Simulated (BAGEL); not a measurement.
# PH3 (phosphine) at HF/aug-cc-pVTZ (density fitting with qzvpp-jkfit)

What is the energy change on altering one bond length of PH3 (phosphine) at HF/aug-cc-pVTZ (density fitting with qzvpp-jkfit)? 

The results are computed with BAGEL 1.2.2.

3 further runs of the same task are left out: 1 that didn't finish, 2 set aside as unsound or not needed. Runs told in other sessions of the task aren't counted.

**What was measured.**

From NIST CCCBDB, for the gas: dipole moment 0.58 D.

The runs below are set against these values where they give the same quantity.

**1. The system as given**

The species is PH3 (4 atoms), meant as a singlet with charge 0. SMILES: `P`. The coordinates come from a PBE0-D4/def2-TZVP relaxation.

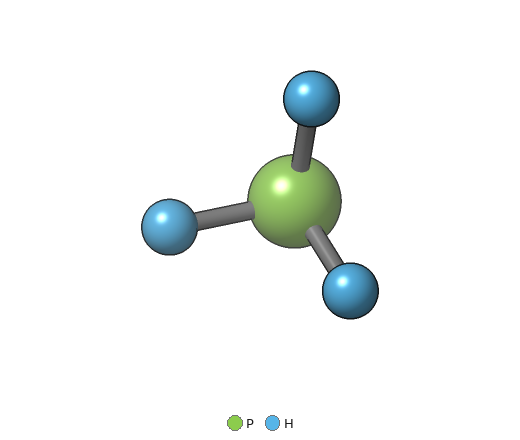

The structure, seen from a chosen angle (phosphorus green, hydrogen blue).

**2. A single-point energy at HF/aug-cc-pVTZ (density fitting with qzvpp-jkfit)**

Contents of calc.json:

```json
{ "bagel": [

{
  "title": "molecule",
  "basis": "aug-cc-pvtz.json",
  "df_basis": "qzvpp-jkfit",
  "angstrom": "true",
  "geometry": [
    { "atom": "P", "xyz": [    0.346000,   -0.326500,   -0.332800 ] },
    { "atom": "H", "xyz": [    0.630900,   -0.034000,    1.027000 ] },
    { "atom": "H", "xyz": [   -1.005500,   -0.663000,   -0.057200 ] },
    { "atom": "H", "xyz": [    0.028700,    1.023500,   -0.636900 ] }
  ]
},
{
  "title": "hf"
},
{
  "title": "print",
  "file": "orbitals.molden",
  "orbitals": "true"
}

]}
```

The basis set aug-cc-pVTZ is read from a file made from the Basis Set Exchange's data (not shown).

Started as:

```sh
$ BAGEL_NUM_THREADS=1 BAGEL calc.json > calc.out
```

The program printed:

```text
* using 1 threads per process

  ===============================================================
  ===============================================================

  *** Geometry ***

  { "atom" : "P", "xyz" : [      0.653845,     -0.616996,     -0.628901 ] },
  { "atom" : "H", "xyz" : [      1.192228,     -0.064251,      1.940749 ] },
  { "atom" : "H", "xyz" : [     -1.900120,     -1.252888,     -0.108092 ] },
  { "atom" : "H", "xyz" : [      0.054235,      1.934135,     -1.203567 ] },

  Number of auxiliary basis functions:      182

  Since a DF basis is specified, we compute 2- and 3-index integrals:
    o Being stored without compression. Storage requirement is 0.021 GB

  Number of basis functions:      119
  Number of electrons      :       18

    * METHOD: MOLECULE                             0.08

  *** RHF ***

  === Nuclear Repulsion ===
    17.5426218416

      * DIIS with orbital gradients will be used.

  === RHF iteration (aug-cc-pvtz.json) ===
      0       -342.37403537          0.01960772           0.02
      1       -342.47891904          0.00482343           0.02
      2       -342.48625708          0.00157628           0.02
      3       -342.48754714          0.00027030           0.02
      4       -342.48758678          0.00005258           0.02
      5       -342.48758841          0.00000841           0.02
      6       -342.48758845          0.00000230           0.02
      7       -342.48758846          0.00000029           0.02
      8       -342.48758846          0.00000007           0.02
      9       -342.48758846          0.00000002           0.02
     10       -342.48758846          0.00000000           0.02
    * SCF iteration converged.

    * Permanent dipole moment:
           (    0.157562,    -0.148730,    -0.151491) a.u.

    * METHOD: HF                                   0.29

    * METHOD: PRINT                                0.04

  ===============================================================
```

Wall time 0.54 s (1 thread of Arm Neoverse V1, shared host).

**3. The distorted shape, same level**

Contents of calc.json:

```json
{ "bagel" : [

{
  "title" : "molecule",
  "basis" : "aug-cc-pvtz.json",
  "df_basis" : "qzvpp-jkfit",
  "angstrom" : true,
  "geometry" : [
    { "atom" : "P", "xyz" : [    0.504648,   -1.001493,   -0.180752 ] },
    { "atom" : "H", "xyz" : [    0.789548,   -0.708993,    1.179048 ] },
    { "atom" : "H", "xyz" : [   -0.846852,   -1.337993,    0.094848 ] },
    { "atom" : "H", "xyz" : [    0.028700,    1.023500,   -0.636900 ] }
  ]
},
{ "title" : "hf" },
{ "title" : "print", "file" : "orbitals.molden", "orbitals" : true }

]}
```

The basis set aug-cc-pVTZ is read from a file made from the Basis Set Exchange's data (not shown).

Started as:

```sh
$ BAGEL_NUM_THREADS=1 BAGEL calc.json > calc.out
```

The program printed:

```text
* using 1 threads per process

  ===============================================================
  ===============================================================

  *** Geometry ***

  { "atom" : "P", "xyz" : [      0.953647,     -1.892547,     -0.341572 ] },
  { "atom" : "H", "xyz" : [      1.492029,     -1.339803,      2.228078 ] },
  { "atom" : "H", "xyz" : [     -1.600318,     -2.528440,      0.179237 ] },
  { "atom" : "H", "xyz" : [      0.054235,      1.934135,     -1.203567 ] },

  Number of auxiliary basis functions:      182

  Since a DF basis is specified, we compute 2- and 3-index integrals:
    o Being stored without compression. Storage requirement is 0.021 GB

  Number of basis functions:      119
  Number of electrons      :       18

    * METHOD: MOLECULE                             0.07

  *** RHF ***

  === Nuclear Repulsion ===
    15.5691373063

      * DIIS with orbital gradients will be used.

  === RHF iteration (aug-cc-pvtz.json) ===
      0       -342.27821519          0.01817027           0.02
      1       -342.38693278          0.00638596           0.02
      2       -342.40079795          0.00171988           0.02
      3       -342.40258595          0.00043148           0.02
      4       -342.40270375          0.00007535           0.02
      5       -342.40270858          0.00001532           0.02
      6       -342.40270879          0.00000600           0.02
      7       -342.40270884          0.00000199           0.02
      8       -342.40270884          0.00000046           0.02
      9       -342.40270884          0.00000010           0.02
     10       -342.40270884          0.00000002           0.02
     11       -342.40270884          0.00000001           0.02
    * SCF iteration converged.

    * Permanent dipole moment:
           (    0.073800,     0.331895,    -0.303877) a.u.

    * METHOD: HF                                   0.31

    * METHOD: PRINT                                0.04

  ===============================================================
```

It took 0.54 s on 1 thread of Arm Neoverse V1, shared host.

**4. Outcome**

At HF/aug-cc-pVTZ (density fitting with qzvpp-jkfit):

| quantity | value |
| --- | --- |
| first shape: total energy | -342.48759 Eh |
| first shape: dipole moment | 0.67 D |
| first shape: HOMO energy | -10.59 eV |
| first shape: LUMO energy | 0.80 eV |
| first shape: HOMO–LUMO gap | 11.39 eV |
| distorted shape: total energy | -342.40271 Eh |
| distorted shape: dipole moment | 1.16 D |
| distorted shape: HOMO energy | -10.23 eV |
| distorted shape: LUMO energy | 0.44 eV |
| distorted shape: HOMO–LUMO gap | 10.67 eV |
| energy change with the P1–H4 bond stretched from 1.420 to 2.130 Å | 2.310 eV |

With the P1–H4 bond stretched from 1.420 to 2.130 Å the energy rises by 2.31 eV (223 kJ/mol). The first shape isn't relaxed at this level, so the change isn't measured from a minimum. The measured dipole moment is 0.58 D (NIST CCCBDB); the computed value is 0.09 D (16 %) too high.
